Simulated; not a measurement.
# PPbS3 (P2_1/c): a many-body input that goes wrong, and its mend

Aim: the G0W0 gap of PPbS3 (P2_1/c). The first input has a fault.

Method: G0W0 on LDA, plane waves, PAW.

## Step 1: Starting point

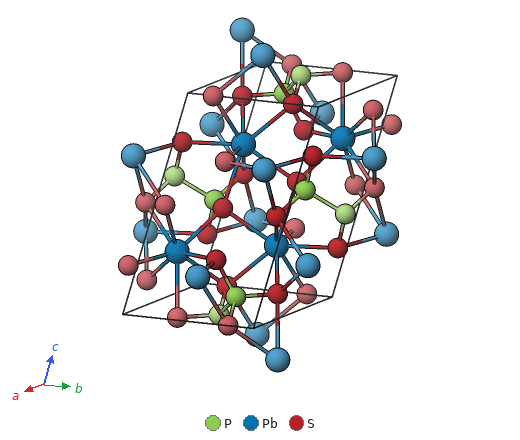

Start, viewed slightly off an axis; phosphorus green, lead blue, sulfur red. Some periodic images of atoms are drawn too.

The cell and positions are those that the Materials Project relaxed with its own functionals (PBE, PBE+U or r2SCAN), kept fixed. Spin-orbit coupling is left out unless a step names it. The default PAW set here is soft_2. Its files were made with PBE.

## Step 2: First try

Contents of input.yaml:

```yaml
crystal:
  lattice:
    - [6.7201288317, 0.0, 0.0]
    - [0.0, 7.54168117, 0.0]
    - [-6.4445218151, 0.0, 9.405765524]
  atoms:
    - { symbol: P, position: [0.37214592, 0.39146235, 0.93454498] }
    - { symbol: P, position: [0.37214592, 0.10853765, 0.43454498] }
    - { symbol: P, position: [0.62785408, 0.60853765, 0.06545502] }
    - { symbol: P, position: [0.62785408, 0.89146235, 0.56545502] }
    - { symbol: Pb, position: [0.28345885, 0.87921129, 0.74889523] }
    - { symbol: Pb, position: [0.71654115, 0.37921129, 0.75110477] }
    - { symbol: Pb, position: [0.71654115, 0.12078871, 0.25110477] }
    - { symbol: Pb, position: [0.28345885, 0.62078871, 0.24889523] }
    - { symbol: S, position: [0.77680233, 0.80977658, 0.46243223] }
    - { symbol: S, position: [0.41051231, 0.79992893, 0.05934958] }
    - { symbol: S, position: [0.41051231, 0.70007107, 0.55934958] }
    - { symbol: S, position: [0.22319767, 0.30977658, 0.03756777] }
    - { symbol: S, position: [0.1348319, 0.49586517, 0.74069272] }
    - { symbol: S, position: [0.1348319, 0.00413483, 0.24069272] }
    - { symbol: S, position: [0.58948769, 0.20007107, 0.94065042] }
    - { symbol: S, position: [0.22319767, 0.19022342, 0.53756777] }
    - { symbol: S, position: [0.8651681, 0.50413483, 0.25930728] }
    - { symbol: S, position: [0.58948769, 0.29992893, 0.44065042] }
    - { symbol: S, position: [0.8651681, 0.99586517, 0.75930728] }
    - { symbol: S, position: [0.77680233, 0.69022342, 0.96243223] }
kpoints:
  mp_grid: { grid: [2, 2, 2], shift: [0.5, 0.5, 0.5] }
hamiltonian:
  xc: lda
scf:
  occupations: { method: fixed }
gw:
  n_empty_bands: 503
  ecut_chi: 60
  qp_bands: [v4, c4]
  qp_kpoints: band_edges
  screening: { model: contour_deformation }
```

Launch:

```
$ dft run input.yaml --threads 24 --pin off --max-ram 82944MiB --backend cuda --events-out ev --progress --plain --runs-dir out --devices 1 --max-vram 78GiB
```

Numbers of over 12 decimals in the logs are rounded to 6 here.

Output:

```text
Error: gw: with kpoints.mp_grid.shift ≠ [0,0,0] (counting kpoints.further_shifts) — the screening and self-energy sums and their Coulomb-singularity correction are built for an unshifted (Γ-centred) SCF mesh only — a shifted mesh is not wired; use shift: [0,0,0]
```

Elapsed: 0.02 s, on 24 threads of Arm Neoverse V2, shared host; peak memory 0.018 GiB.

Q: What is the fault?

The program refused the input before any cycle.

The program's message: “Error: gw: with kpoints.mp_grid.shift ≠ [0,0,0] (counting kpoints.further_shifts) — the screening and self-energy sums and their Coulomb-singularity correction are built for an unshifted (Γ-centred) S …”

The fault: shifted k mesh. The sums over q need a Γ-centred mesh.

## Step 3: A better input

G0W0 replaces the xc potential by the self-energy, built once from these orbitals. Only a window of levels is corrected, while the sums run over the empty bands that the input names.

input.yaml: that of step 2 with these lines changed.

```diff
@@ -27,3 +27,3 @@
 kpoints:
-  mp_grid: { grid: [2, 2, 2], shift: [0.5, 0.5, 0.5] }
+  mp_grid: { grid: [2, 2, 2] }
 hamiltonian:
@@ -33,4 +33,4 @@
 gw:
-  n_empty_bands: 503
-  ecut_chi: 60
+  n_empty_bands: 429
+  ecut_chi: 54
   qp_bands: [v4, c4]
```

Output:

```text
GPUs: using 1 of 1 available (devices: 1).
[...]
Crystal: 20 atoms, lattice volume = 476.694 Å³
Basis set: ecut = 420 eV, 9317 PW (Γ)
Bands: 94, of which v1, the nominal top of the filled ones, is band 74 counted from 1 (73 counted from 0)
Symmetry: 4 space group operations
[...]
k-points: 8
[...]
SCF iter   1: F=—  HF=-59756.075999 eV  |F-HF|=—  |Δ(HF+E_count)|=         —  Δρ=5.93e-3  dr2=2.03e-1  ethr=1.77e-3  ⟨swp⟩=5.9  Hψ=2982  notcnv=0  defer=138
[...]
SCF iter   7: F=-59756.006011 eV  HF=-59756.006011 eV  |F-HF|=1.85e-8  |Δ(HF+E_count)|=   7.67e-7  Δρ=3.26e-6  dr2=8.24e-8  ethr=6.76e-11  ⟨swp⟩=12.9  Hψ=4633  notcnv=0
SCF 1 converged in 7 iterations: F = -59756.006011 eV  dr2 = 8.24e-8
[...]
NSCF: frozen V_eff on 8 k-points
[...]
G₀W₀ screening: q 1/8
[... further progress lines ...]
[...]
SCF converged after 7 iterations
[...]
0    78      8.2430    -8.8243    -3.6741   -13.3831  0.7767     9.1406     9.1276  root
     1    71      4.9979   -17.7639     2.4705   -15.2230  0.7425     4.9274     4.9275  root
     1    72      4.9979   -17.7639     2.4705   -15.2230  0.7425     4.9274     4.9275  root
     1    73      5.1339   -17.7427     2.3810   -15.3188  0.7443     5.0911     5.0911  root
     1    74      5.1339   -17.7427     2.3810   -15.3188  0.7443     5.0911     5.0911  root
     1    75      8.0417    -8.6395    -3.5506   -13.0552  0.7788     8.9188     8.9067  root
     1    76      8.0417    -8.6395    -3.5506   -13.0552  0.7788     8.9188     8.9067  root
     1    77      8.2289    -8.9650    -3.6588   -13.5201  0.7757     9.1385     9.1251  root
[...]
7    75      8.0922    -8.9323    -3.4413   -13.1953  0.7778     8.9249     8.9138  root
     7    76      8.0922    -8.9323    -3.4413   -13.1953  0.7778     8.9249     8.9138  root
     7    77      8.4362    -8.3660    -3.6521   -12.8492  0.7764     9.2793     9.2672  root
     7    78      8.4362    -8.3660    -3.6521   -12.8492  0.7764     9.2793     9.2672  root
```

Run time: 6.7 s. Hardware: 1 × NVIDIA GB200 (shared by 2 runs) with 24 threads; peak memory 2.4 GiB; 20 s of CPU time.

This step gave:

```
bands summed                                 : 503
RPA ε∞ on this mesh (eigenvalues)            : 7.638, 7.951, 8.192
plane waves in the screening matrix          : 423
q-points in the mesh                         : 8
G0W0 gap on the mesh                         : 3.036 eV
k of the valence top                         : 0, -0.5, 0
k of the conduction bottom                   : -0.5, 0, 0
starting gap on the mesh                     : 2.249 eV
Z at the valence top                         : 0.7500
Z at the conduction bottom                   : 0.7809
least direct G0W0 gap on the computed points : 3.064 eV
```

The gap on the mesh goes from 2.25 eV to 3.04 eV, a correction of +0.79 eV. Between the two edge states, bare exchange in place of the xc potential would open the gap by 6.22 eV, and correlation takes back 5.43 eV.

## Step 4: Results

```yaml
first_try: refused after 0.02 s
better_run: G0W0 gap on the mesh 3.04 eV (2×2×2 mesh, 429 empty bands, screening to 54 eV)
```

What this shows: The second run differs in: empty bands, screening cutoff (eV) and mesh shift. Bands and cutoff are finite, so the gap is not at the basis limit. The miss can reach some tenths of an eV and take either sign; the mesh is an error of its own. The 2×2×2 mesh is coarse for this cell (its supercell is 13 Å along the shortest edge). The RPA ε∞ on it, from the LDA start, is 7.64, 7.95 and 8.19; such meshes misread the long-range screening, most where the gap is narrow. Where an edge is built on 6p states of lead, bismuth or thallium, scalar-relativistic gaps usually stand too wide, by a few tenths to over one eV. The many-body steps are scalar-relativistic: spin-orbit coupling is not in them.

[Paths, hosts, dates, memory and timing lines, banners, echoed tables and standing remarks are left out of the program output.]

[Logs are printed without paths, hosts, clocks, repeated set-up lines and the standing remarks that a program may print on its own settings, such as how far it seeks lower states.]

[Runs of the session that timed out or met a known fault of the program may be left out.]

[Cells called generated may have been cut or substituted from an entry of the Crystallography Open Database or the Materials Project.]

[Hosts, paths, dates, database ids (printed as entryN), source tags and the programs' standing remarks are cut or masked in the printed files.]
